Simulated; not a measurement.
HfS

The calculation's input:

```
crystal:
  lattice:
    - [3.3980167191, 0.0, 0.0]
    - [1.6990083596, -2.9427688012, -3.4519891413]
    - [1.6990083596, 2.9427688012, -3.4519891413]
  atoms:
    - { symbol: Hf, position: [0.0, 0.0, 0.0] }
    - { symbol: Hf, position: [0.5, 0.5, 0.5] }
    - { symbol: S, position: [0.75, 0.5833333333, 0.9166666667] }
    - { symbol: S, position: [0.25, 0.0833333333, 0.4166666667] }
basis:
  ecutwfc: 420
kpoints:
  mp_grid: { grid: [14, 14, 14] }
hamiltonian:
  xc: pbe
  pseudopotentials: { kind: paw, paw: { folder: soft_1 } }
scf:
  occupations: { method: gaussian, width: 0.15 }
output:
  forces: true
  stress: true
  eigenvalues: true
  write_density: true
  write_potential: true
  elf: true
  volumetric_format: npy
```

Run with:

```sh
dft run input.yaml --threads 2 --pin off --max-ram 4096MiB --backend cpu --events-out ev --progress --plain --runs-dir out
```

Space group P-6m2; a structure from a database of computed crystals, not necessarily the ambient phase; PAW files of the earlier set (soft_1).

Computed with an electronic-structure code, DFT PBE, scalar-relativistic, plane waves, PAW.

The density is the valence pseudo-density of a PAW calculation; it isn't the true density close to the nuclei.

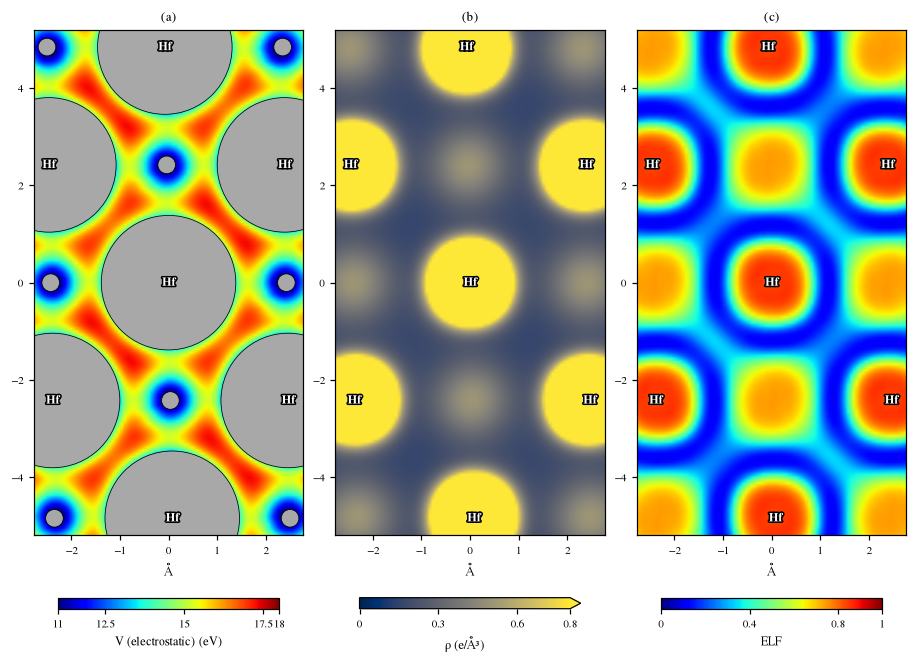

Figure 1. (a) electrostatic potential energy of an electron; (b) valence charge density (pseudo); (c) electron localisation function on the (110) plane of the calculation cell. Grey discs cover the atomic cores in the potential map.

What does the map show?

The plane passes through Hf nuclei.
Between the atoms the lowest density in this plane is 0.16 e/Å³.
The features right at Hf lie inside the PAW spheres, where the map follows smoothed inner orbitals and isn't to be read closely.
Outside the cores the potential energy rises away from the atoms and is highest about 1.5 Å from the nearest atoms; its zero is arbitrary.

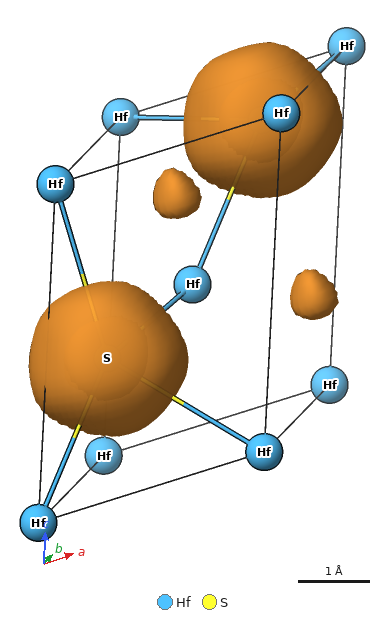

Figure 2. Isosurface of the ELF at 0.7 (orange), seen slightly off an axis. Only the valence region is drawn (cores and ρ < 0.01 e/Å³ removed). Sticks mark near contacts.

What do the ELF domains correspond to?

The ELF exceeds this value in two regions wrapped around S (the valence shell of each) and two pockets between the atoms, centred on no nucleus (multi-centre or interstitial), counted in one cell of 4 atoms. Any copies at cell faces, edges or corners count once.


Hf–S (2.61 Å): the ELF peaks at about 0.85 in the valence shell of S, 0.8 Å from its nucleus, and is about 0.30 at the midpoint; no shared electron pair shows on this line.

Does the calculation give a band gap?

It is metallic or semimetallic at this level of theory: no gap opens.

Timing: the PBE single point behind this (4 atoms in its input) took 83 s on 2 threads of Arm Neoverse V1, with a peak memory of 0.96 GiB. The host was shared with other jobs. The program was a development build.
